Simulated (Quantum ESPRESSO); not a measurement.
# How the valence spectrum of square MgCl₂ monolayer changes with photon energy

Square MgCl₂ monolayer; a = 3.933 Å in the plane. A PBEsol calculation by Quantum ESPRESSO (a plane-wave cutoff of 544 eV and 8 × 8 × 1 k-points). Each shell's density of states is weighted with its atomic cross section and broadened (Gaussian of 0.45 eV, Lorentzian of 0.2 eV growing by 0.03 eV per eV of depth). Atoms further below the surface count less.

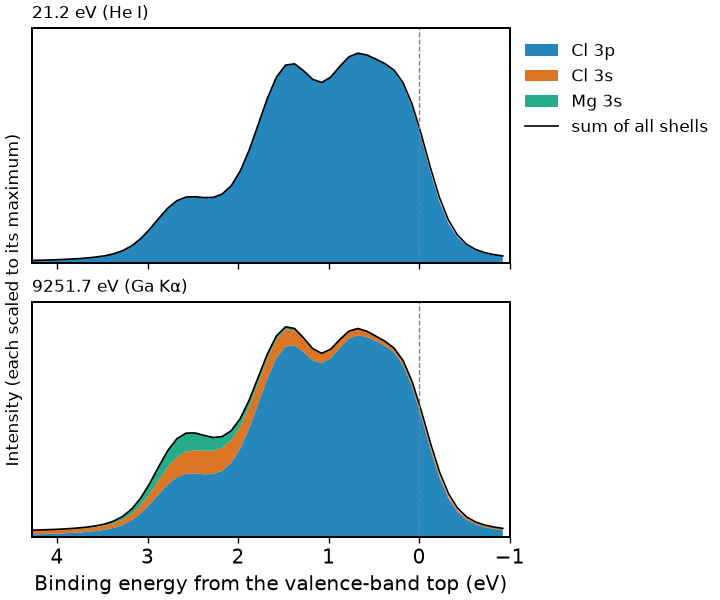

At 21.2 eV the plotted intensity is Cl 3p alone. At 9251.7 eV the plotted intensity is mainly Cl 3p (86 %). The share of Cl 3s grows the most on going to the higher photon energy. Between 21.2 and 9251.7 eV the cross section per electron falls by a factor of 3.3 × 10⁶ for Cl 3p and of 91000 for Mg 3s. Another strong line lies outside the plot: Cl 3s at 12.7 eV (with 9251.7 eV photons).

The levels are Kohn–Sham ones, so measured peaks can lie elsewhere, and satellites and background are missing.

Wall times in the study that this comes from, which may hold more runs than are used here (PBEsol, MgCl2, 3 atoms, k-mesh 8×8×1, cutoff 544.2 eV), all on 4 MPI ranks of Intel Xeon Platinum 8259CL at 2.50GHz (Skylake/Cascade Lake), shared host:

| program | run | wall time |
| --- | --- | --- |
| Quantum ESPRESSO's pw.x | SCF | 30 s |
| Quantum ESPRESSO's projwfc.x | projections | 1.8 s |

Each time is that of one step. Some steps read the files of earlier runs, which need not all be listed here.

[This study's Quantum ESPRESSO runs used version 7.5.]
